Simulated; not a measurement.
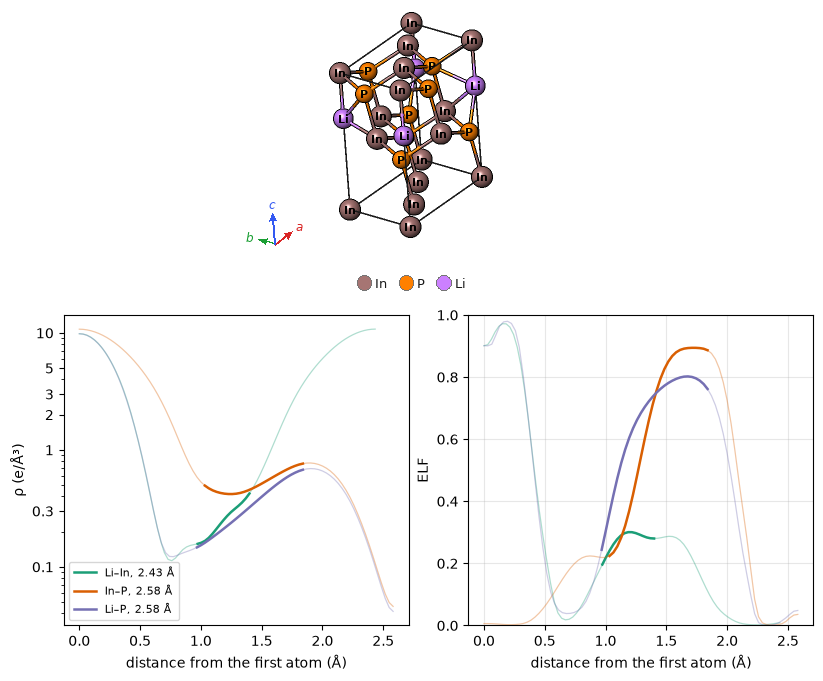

*LiIn6P6 (cell with a defect). Valence charge density (pseudo) and electron localisation function along straight lines between neighbouring atoms. Thin, pale parts lie inside the atomic spheres. The structure is drawn too.*

Not relaxed (largest force 1.6 eV/Å); computed pressure about 3 GPa in this cell; computed without spin polarisation; PAW files of the earlier set (soft_1).

All numbers below come from an electronic-structure code, DFT PBE, scalar-relativistic, plane waves, PAW.

Core electrons are frozen (PAW), and the valence fields are smoothed inside the atomic spheres.

Q: What can be read from the curves?

A: Li–In (2.43 Å): ρ is about 0.27 e/Å³ halfway; the ELF is about 0.30 at the midpoint.
In–P (2.58 Å): ρ at the midpoint is about 0.42 e/Å³; the ELF peaks at about 0.90 in the valence shell of P, 0.9 Å from its nucleus, and is about 0.55 at the midpoint.
Li–P (2.58 Å): the density is about 0.26 e/Å³ at the midpoint; the ELF peaks at about 0.80 in the valence shell of P, 0.9 Å from its nucleus, and is about 0.70 at the midpoint.

The PBE single point behind this (13 atoms in its input) took 5.4 s (wall time) on 4 threads of AMD EPYC 9R45 (Zen 5), with a peak memory of 1 GiB. The command was `dft run input.yaml --threads 4 --pin off --max-ram 8192MiB --backend cpu --events-out ev --progress --plain --runs-dir out`. The host was shared, and the program was a development build.
